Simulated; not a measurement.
## Single-point calculation, with input and output: Ge$_{3}$Sb$_{2}$Te$_{6}$

- system: Ge$_{3}$Sb$_{2}$Te$_{6}$ (R3m, 11 atoms in the cell)
- method: DFT LDA, scalar-relativistic, plane waves, PAW; levels and slopes on a dense k mesh at the converged density, no spin polarisation

The structure derives from a Materials Project entry.

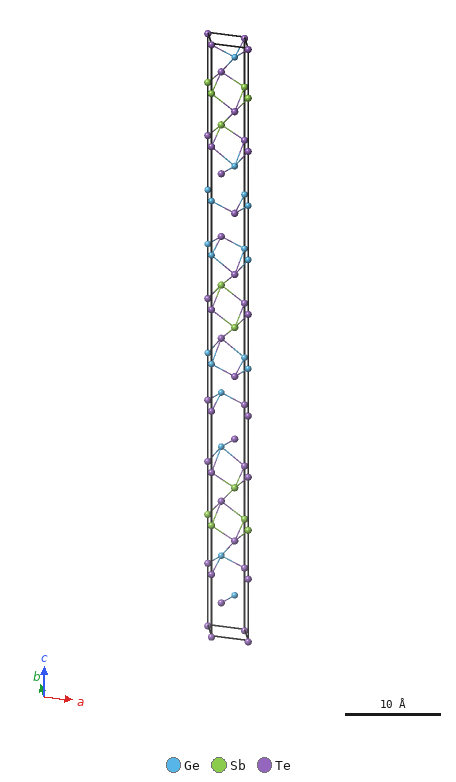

The input geometry (ball-and-stick view of the cell 3 times as large as that of the calculation, set on its symmetry axes, seen at an oblique angle).

### Key numbers

| quantity | value |
| --- | --- |
| outcome | converged |
| space group (tolerance 0.01 Å) | R3m (160) |
| electrons treated | 168 |
| free energy | −66282.4929 eV |
| Fermi energy | 8.461 eV |
| pressure | −3.56 GPa |
| largest force (length of the vector) | 0.231 eV/Å |
| hardware | 4 threads of Intel Xeon @ 2.50GHz (Skylake/Cascade Lake), 32 GiB of memory available, shared host |
| wall time | 11 min (CPU time 42 min) |
| peak memory | 7.1 GiB |

### The input
```yaml
crystal:
  lattice:
    - [2.12976809, 1.22962218, 21.64356821]
    - [-2.12976809, 1.22962218, 21.64356821]
    - [0.0, -2.45924436, 21.64356821]
  atoms:
    - { symbol: Ge, position: [0.458728, 0.458728, 0.458728] }
    - { symbol: Ge, position: [0.734056, 0.734056, 0.734056] }
    - { symbol: Ge, position: [0.642604, 0.642604, 0.642604] }
    - { symbol: Sb, position: [0.915544, 0.915544, 0.915544] }
    - { symbol: Sb, position: [0.186078, 0.186078, 0.186078] }
    - { symbol: Te, position: [0.550543, 0.550543, 0.550543] }
    - { symbol: Te, position: [0.275612, 0.275612, 0.275612] }
    - { symbol: Te, position: [0.103476, 0.103476, 0.103476] }
    - { symbol: Te, position: [0.997687, 0.997687, 0.997687] }
    - { symbol: Te, position: [0.825715, 0.825715, 0.825715] }
    - { symbol: Te, position: [0.378956, 0.378956, 0.378956] }
basis:
  ecutwfc: 420
kpoints:
  mp_grid: { grid: [12, 12, 12] }
hamiltonian:
  xc: lda
scf:
  occupations: { method: gaussian, width: 0.05 }
output:
  forces: true
  eigenvalues: true
  eigenstates:
    nscf_kmesh: { grid: [18, 18, 18] }
    top_band: c6
    de_dk: true
    localisation: true
  stress: true
checkpoint:
  write: ck
  compress: false
  write_wavefunctions: false
  write_every: 100000
```

Run as:
```bash
dft run input.yaml --threads 4 --pin off --max-ram 9216MiB --backend cpu --events-out ev --progress --plain --runs-dir out
```

### Log
```
basis.fft_grid_basis auto: the FFT boxes are laid along the combinations [[1, 0, -1], [0, 1, -1], [0, 0, 1]] of the cell's own vectors, 4.260, 4.260 and 21.783 Å long. The dense box has 30×30×150 points. Along the cell's own vectors, as sized, it would have 150×150×150, 25.00 times as many. Of the 6 symmetry operations that the crystal satisfies within crystal.symmetry.tolerance (time reversal apart; of a slab, those that keep its plane) the dense box along the cell's own vectors carries 6, and the one as laid loses 4 of those. basis.fft_grid_basis: typed keeps the cell's own vectors: state it where this run's energies or levels are differenced outside the engine with another run's, or held beside a run that keeps those vectors.
Engine: dft, x86_64-unknown-linux-gnu
Pseudopotentials: kind: paw
Pseudopotential: Ge, paw, valence charge 14, recommended cutoff 420 eV (normal), Ge.paw
Pseudopotential: Sb, paw, valence charge 15, recommended cutoff 420 eV (normal), Sb.paw
Pseudopotential: Te, paw, valence charge 16, recommended cutoff 420 eV (normal), Te.paw
Functional definition: SPW92
  exchange = slater_x
  correlation = pw_c
Crystal: 11 atoms, lattice volume = 340.082 Å³
Basis set: ecut = 420 eV, 6625 PW (Γ), FFT grids on a1−a3, a2−a3, a3
Bands: 101, of which v1, the nominal top of the filled ones, is band 84 counted from 1 (83 counted from 0)
Symmetry: 6 space group operations
Space group: R3m (ITA 160), of the structure as read, at distance tolerance 7.0e-5 Å
k-points: 189 of 1728 (time reversal used)
Non-local potential: Ge, projectors of the file, l = 0: 2, l = 1: 2, l = 2: 3, l = 3: 1
Non-local potential: Sb, projectors of the file, l = 0: 2, l = 1: 2, l = 2: 2, l = 3: 2
Non-local potential: Te, projectors of the file, l = 0: 2, l = 1: 2, l = 2: 2, l = 3: 2
PAW form: soft (Blöchl's): semilocal exchange-correlation on the pseudo side does not see the compensation charge
PAW frozen core: Ge, regenerated for the run's functional, and the local potential with it (the file was generated under x = pbe(κ = 0.804, μ = 0.2195149727645171), c = pbe(β = 0.06672455060314922))
PAW frozen core: Sb, regenerated for the run's functional, and the local potential with it (the file was generated under x = pbe(κ = 0.804, μ = 0.2195149727645171), c = pbe(β = 0.06672455060314922))
PAW frozen core: Te, regenerated for the run's functional, and the local potential with it (the file was generated under x = pbe(κ = 0.804, μ = 0.2195149727645171), c = pbe(β = 0.06672455060314922))
PAW one-centre angular grid: Ge, 590 points (default); XC on 64 Gauss nodes
PAW one-centre angular grid: Sb, 590 points (default); XC on 64 Gauss nodes
PAW one-centre angular grid: Te, 590 points (default); XC on 64 Gauss nodes
Initial density: superposition of atomic densities (neutral atoms: chi_scale 0, normalization atom), corrected by the library's trained network
Initial wavefunctions: pseudopotential atomic-orbital guess
Functional: x = slater, c = lda
SCF iter   1: F=—  HF=-66282.558000 eV  |F-HF|=—  |Δ(HF+E_count)|=         —  Δρ=5.17e-3  dr2=6.25e-1  ethr=1.77e-3  ⟨swp⟩=6.1  Hψ=71021  notcnv=0  defer=85
preconditioner: auto → LDOS  [metal: Δε(μ)=0.038 eV  Ē_g=8.151 eV  σ=0.050 eV  W_gap=0.39  n_scr=88 (ndim 8)  ℏωp=15.3 eV  f_vac=0.019  D(μ)=0.56/eV (n_scr^D=2)  β→1.0]
SCF iter   2: F=—  HF=-66283.028418 eV  |F-HF|=—  |Δ(HF+E_count)|=   4.70e-1  Δρ=9.41e-3  dr2=1.71e1  ethr=3.72e-4  ⟨swp⟩=3.0  Hψ=26300  notcnv=0  defer=2108  recentre
SCF iter   3: F=—  HF=-66282.519528 eV  |F-HF|=—  |Δ(HF+E_count)|=   5.09e-1  Δρ=3.61e-3  dr2=3.14e-1  ethr=3.72e-4  ⟨swp⟩=2.8  Hψ=24861  notcnv=0  defer=651
SCF iter   4: F=—  HF=-66282.495324 eV  |F-HF|=—  |Δ(HF+E_count)|=   2.42e-2  Δρ=9.19e-4  dr2=1.49e-2  ethr=1.87e-4  ⟨swp⟩=1.2  Hψ=22170  notcnv=0  defer=1887
SCF iter   5: F=—  HF=-66282.493365 eV  |F-HF|=—  |Δ(HF+E_count)|=   1.96e-3  Δρ=3.24e-4  dr2=1.91e-3  ethr=8.88e-6  ⟨swp⟩=2.0  Hψ=20708  notcnv=0  defer=1887
SCF iter   6: F=—  HF=-66282.493115 eV  |F-HF|=—  |Δ(HF+E_count)|=   2.50e-4  Δρ=1.57e-4  dr2=4.53e-4  ethr=1.14e-6  ⟨swp⟩=2.0  Hψ=21271  notcnv=0  defer=1887
SCF iter   7: F=—  HF=-66282.493080 eV  |F-HF|=—  |Δ(HF+E_count)|=   3.45e-5  Δρ=9.26e-5  dr2=1.34e-4  ethr=2.70e-7  ⟨swp⟩=2.0  Hψ=27207  notcnv=0  defer=1887
SCF iter   8: F=—  HF=-66282.493064 eV  |F-HF|=—  |Δ(HF+E_count)|=   1.61e-5  Δρ=3.76e-5  dr2=1.80e-5  ethr=8.00e-8  ⟨swp⟩=2.0  Hψ=19878  notcnv=0  defer=1887
SCF iter   9: F=—  HF=-66282.493062 eV  |F-HF|=—  |Δ(HF+E_count)|=   2.14e-6  Δρ=1.55e-5  dr2=5.00e-6  ethr=1.07e-8  ⟨swp⟩=2.5  Hψ=26565  notcnv=0  defer=1887
SCF iter  10: F=—  HF=-66282.492903 eV  |F-HF|=—  |Δ(HF+E_count)|=   1.59e-4  Δρ=6.47e-6  dr2=1.71e-7  ethr=2.98e-9  ⟨swp⟩=2.0  Hψ=19770  notcnv=0  defer=1902
SCF iter  11: F=—  HF=-66282.492903 eV  |F-HF|=—  |Δ(HF+E_count)|=   1.28e-8  Δρ=2.04e-6  dr2=3.18e-8  ethr=1.02e-10  ⟨swp⟩=2.0  Hψ=21232  notcnv=0  defer=1904
SCF iter  12: F=—  HF=-66282.492903 eV  |F-HF|=—  |Δ(HF+E_count)|=  4.66e-10  Δρ=6.93e-7  dr2=5.49e-9  ethr=1.89e-11  ⟨swp⟩=2.0  Hψ=20693  notcnv=0  defer=1904
SCF iter  13: F=—  HF=-66282.492903 eV  |F-HF|=—  |Δ(HF+E_count)|=  2.62e-10  Δρ=4.00e-7  dr2=1.16e-9  ethr=3.27e-12  ⟨swp⟩=2.0  Hψ=21748  notcnv=0  defer=1904
SCF iter  14: F=—  HF=-66282.492903 eV  |F-HF|=—  |Δ(HF+E_count)|=  5.82e-11  Δρ=2.18e-7  dr2=1.90e-10  ethr=1.00e-12  ⟨swp⟩=2.0  Hψ=19110  notcnv=0  defer=1904
SCF iter  15: F=—  HF=-66282.492903 eV  |F-HF|=—  |Δ(HF+E_count)|=  5.82e-11  Δρ=7.94e-8  dr2=8.05e-11  ethr=1.00e-12  ⟨swp⟩=1.0  Hψ=16996  notcnv=0  defer=1904
SCF iter  16: F=-66282.492903 eV  HF=-66282.492903 eV  |F-HF|=1.46e-11  |Δ(HF+E_count)|=    0.00e0  Δρ=2.19e-8  dr2=9.92e-13  ethr=1.00e-12  ⟨swp⟩=12.0  Hψ=113420  notcnv=0
SCF 1 converged in 16 iterations: F = -66282.492903 eV  dr2 = 9.92e-13
  greatest PAW one-centre occupation: 0.999 electrons in one spin orbital (limit 2), on the Te atom at site 6 (counted from 0), in its partial waves of l = 2
```

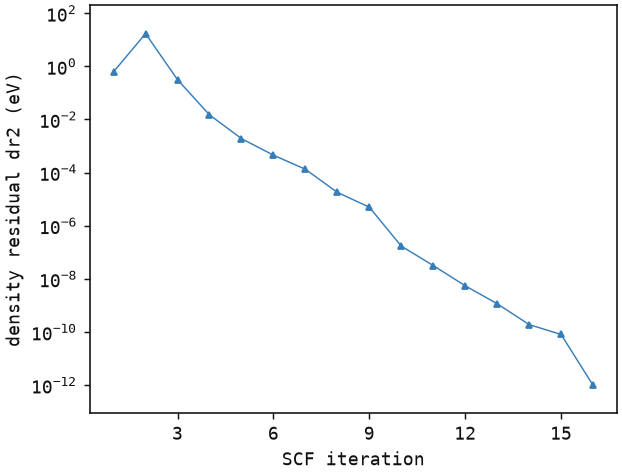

Convergence of the self-consistent field: density residual dr2 against the SCF iteration. The residual comes down, with one marked jump up, by a factor of about 25, at step 2.

```
NSCF: frozen V_eff on 580 k-points
SCF converged after 16 iterations
Free energy (F): -66282.492903 eV
Harris-Foulkes:  -66282.492903 eV  (|F-HF|=1.46e-11)
Internal energy: -66282.491894 eV  (E = F + TS)
E sigma→0 (E₀):  -66282.492399 eV
Entropy (-TS):   -0.001010 eV (-0.092 meV/atom)
Fermi energy:    8.461184 eV
--- Per-component energies (eV) ---
  E_band       = -2465.214083
  E_kinetic    = 1829.892743
  E_local      = -18673.116427  (includes V_loc(G=0)·N_el)
  E_nonlocal   = 152.968979
  E_hartree    = 9722.036333
  E_xc         = -1240.714451
  E_vxc        = -1013.689063  (∫ρ·V_xc dr)
  E_paw        = -41719.968433  (= ΣΔE_a)
  E_vpaw       = -4205.342616  (= ΣTr[D̂ρ^β])
  E_aug_tail   = -0.000369  (compensation charges beyond the density's cutoff)
  E_ewald      = -16364.504861
  E_core_change = 10.914593  (= ΣΔE_core)
  E_smearing   = -0.001010  (= −TS)
  E_closure    = 0.000000  (closes the sum)
  Σ components = -66282.492903   (vs F -66282.492903, Δ=0.00e0)
--- Forces (eV/Å), atoms counted from 1 ---
  atom   1  Ge     0.00000000     0.00000000    -0.09570874
  atom   2  Ge     0.00000000     0.00000000    -0.09702291
  atom   3  Ge     0.00000000    -0.00000000     0.12061088
  atom   4  Sb     0.00000000    -0.00000000    -0.00290521
  atom   5  Sb    -0.00000000     0.00000000     0.02476026
  atom   6  Te    -0.00000000     0.00000000    -0.01876048
  atom   7  Te    -0.00000000     0.00000000    -0.12549617
  atom   8  Te     0.00000000    -0.00000000     0.04554548
  atom   9  Te    -0.00000000     0.00000000    -0.18462032
  atom  10  Te     0.00000000    -0.00000000     0.10274443
  atom  11  Te     0.00000000    -0.00000000     0.23083253
  max |Σ_I F_I| component: 2.03e-5 eV/Å
--- Stress (GPa, compression-positive) ---
       -3.544996       0.000000       0.000000
        0.000000      -3.544996       0.000000
        0.000000       0.000000      -3.592107
  P = ⅓ Tr σ = -3.5607 GPa (-35.607 kbar)
--- Band table (eV; the first three rows and the last of 189) ---
  k-point 0: bands = ["-28.8586", "-28.8586", "-28.8549", "-28.8549", "-28.8538", "-28.8100", "-28.8100", "-28.8077", "-28.8056", "-28.8056", "-28.5798", "-28.5693", "-28.5693", "-28.5310", "-28.5310", "-28.4910", "-28.4910", "-28.4659", "-28.4659", "-28.4567", "-28.3504", "-28.3504", "-28.3231", "-28.3231", "-28.3136", "-28.1473", "-28.1473", "-28.1225", "-28.1225", "-28.1136", "-21.2952", "-21.2952", "-21.2918", "-21.2902", "-21.2902", "-21.2846", "-21.2846", "-21.2796", "-21.2787", "-21.2787", "-16.5703", "-16.5703", "-16.5578", "-16.5578", "-16.5532", "-16.4649", "-16.4649", "-16.4532", "-16.4532", "-16.4490", "-16.3036", "-16.3036", "-16.2933", "-16.2933", "-16.2901", "-5.0136", "-4.6817", "-4.1744", "-3.8151", "-3.5998", "-3.2820", "-0.9290", "0.2811", "1.0507", "1.9544", "2.4199", "5.5478", "6.2026", "6.2026", "6.3312", "6.3312", "6.4064", "6.7355", "6.7355", "6.8989", "6.8989", "6.9613", "7.0078", "7.0078", "7.1811", "7.1811", "7.1868", "7.5116", "8.2639", "8.5724", "8.5724", "8.8244", "9.3646", "9.3646", "9.4641", "10.0522", "10.0711", "10.0711", "10.3981", "10.4859", "10.4859", "10.5938", "10.9888", "10.9888", "12.4998", "13.5556"]
  k-point 1: bands = ["-28.8586", "-28.8586", "-28.8549", "-28.8548", "-28.8537", "-28.8100", "-28.8099", "-28.8076", "-28.8056", "-28.8055", "-28.5798", "-28.5694", "-28.5693", "-28.5310", "-28.5309", "-28.4910", "-28.4909", "-28.4660", "-28.4659", "-28.4567", "-28.3504", "-28.3502", "-28.3231", "-28.3231", "-28.3135", "-28.1473", "-28.1471", "-28.1225", "-28.1225", "-28.1135", "-21.2953", "-21.2949", "-21.2916", "-21.2903", "-21.2901", "-21.2848", "-21.2844", "-21.2794", "-21.2789", "-21.2787", "-16.5704", "-16.5701", "-16.5580", "-16.5579", "-16.5530", "-16.4650", "-16.4648", "-16.4532", "-16.4532", "-16.4488", "-16.3037", "-16.3035", "-16.2934", "-16.2933", "-16.2900", "-4.9513", "-4.6227", "-4.1173", "-3.7632", "-3.5499", "-3.2412", "-0.9124", "0.2559", "1.0382", "1.8433", "2.3030", "5.3090", "5.6787", "5.8363", "5.9761", "6.1273", "6.1924", "6.2445", "6.3446", "6.6134", "6.7457", "6.8016", "6.9820", "7.0613", "7.1201", "7.4635", "7.6476", "7.9194", "8.4034", "8.6510", "8.6762", "8.8706", "9.2156", "9.5068", "9.6069", "10.1012", "10.1223", "10.2744", "10.5261", "10.7039", "10.7932", "10.8276", "11.0789", "11.0965", "12.5442", "13.0989"]
  k-point 2: bands = ["-28.8587", "-28.8584", "-28.8549", "-28.8547", "-28.8535", "-28.8100", "-28.8099", "-28.8075", "-28.8056", "-28.8053", "-28.5796", "-28.5695", "-28.5694", "-28.5310", "-28.5306", "-28.4910", "-28.4905", "-28.4661", "-28.4660", "-28.4565", "-28.3503", "-28.3499", "-28.3232", "-28.3231", "-28.3134", "-28.1472", "-28.1468", "-28.1227", "-28.1225", "-28.1133", "-21.2958", "-21.2943", "-21.2912", "-21.2905", "-21.2900", "-21.2852", "-21.2836", "-21.2793", "-21.2788", "-21.2786", "-16.5708", "-16.5697", "-16.5582", "-16.5579", "-16.5528", "-16.4654", "-16.4643", "-16.4535", "-16.4532", "-16.4485", "-16.3041", "-16.3030", "-16.2936", "-16.2933", "-16.2897", "-4.7668", "-4.4494", "-3.9500", "-3.6132", "-3.4066", "-3.1247", "-0.8814", "0.1460", "0.9774", "1.5332", "1.9662", "4.5403", "4.9744", "5.1546", "5.4159", "5.5703", "5.6627", "5.8083", "5.8670", "6.2979", "6.6113", "6.6431", "6.8219", "6.8503", "7.1205", "7.3747", "7.4816", "7.7935", "8.3635", "8.7737", "8.8929", "9.2318", "9.6490", "9.7498", "10.0701", "10.2058", "10.4271", "10.4911", "10.8563", "10.9296", "11.0745", "11.3738", "11.4457", "11.7792", "12.1847", "13.1091"]
  k-point 188: bands = ["-28.8586", "-28.8586", "-28.8549", "-28.8549", "-28.8538", "-28.8100", "-28.8100", "-28.8077", "-28.8056", "-28.8056", "-28.5798", "-28.5693", "-28.5693", "-28.5310", "-28.5310", "-28.4910", "-28.4910", "-28.4659", "-28.4659", "-28.4567", "-28.3504", "-28.3504", "-28.3231", "-28.3231", "-28.3136", "-28.1473", "-28.1473", "-28.1225", "-28.1225", "-28.1136", "-21.2952", "-21.2952", "-21.2918", "-21.2902", "-21.2902", "-21.2846", "-21.2846", "-21.2796", "-21.2787", "-21.2787", "-16.5703", "-16.5703", "-16.5578", "-16.5578", "-16.5532", "-16.4649", "-16.4649", "-16.4532", "-16.4532", "-16.4490", "-16.3036", "-16.3036", "-16.2933", "-16.2933", "-16.2901", "-5.0130", "-4.6860", "-4.1311", "-3.9237", "-3.4307", "-3.3848", "-0.9122", "0.2129", "1.2117", "1.7579", "2.5164", "5.5078", "6.2026", "6.2026", "6.3312", "6.3312", "6.5742", "6.7348", "6.7348", "6.7377", "6.9065", "6.9065", "6.9959", "6.9959", "7.1866", "7.1866", "7.3192", "7.4674", "8.2649", "8.5669", "8.5669", "8.8238", "9.3909", "9.3909", "9.4619", "9.9982", "9.9982", "10.0709", "10.3627", "10.5781", "10.5781", "10.6131", "10.9465", "10.9465", "12.4974", "13.5217"]
--- Fermi surface from the table of eigenstates, both spin states counted (twice the sheets' area in a run without spin) ---
  How far the three rows differ hints at the mesh's error and does not bound it.
  reading                E - E_F (eV)   area (Å⁻²)  resistivity times mean free path along x, y, z (Ω·m²), under one mean free path over the surface
  by tetrahedra                0.0156        0.405  5.7029e-14  5.7029e-14  2.1340e-13
  by the states' slopes        0.0139        1.873  1.7165e-14  1.7165e-14  1.4865e-14
  on every second point        0.0071        0.109  2.3099e-13  2.3099e-13  4.8022e-13
```

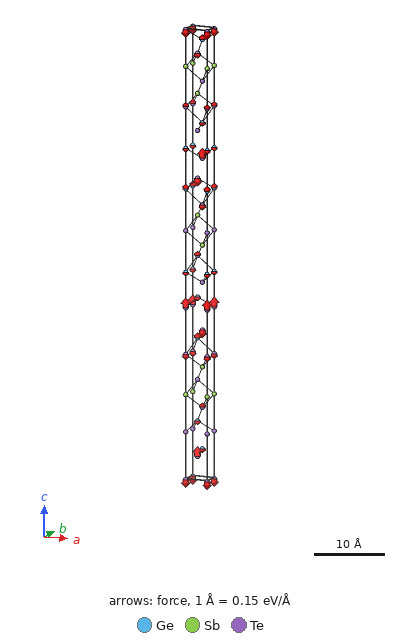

Forces on the atoms as red arrows (ball-and-stick view of the cell 3 times as large as that of the calculation, set on its symmetry axes, seen slightly off an axis); the smallest are left out. The largest act on Te11 (0.23 eV/Å); Te9 (0.18 eV/Å); Te7 (0.13 eV/Å); Ge3 (0.12 eV/Å), among others. Atoms are counted from 1 in the order of the input and aren't labelled in the picture. The geometry is not a stationary point of this energy.
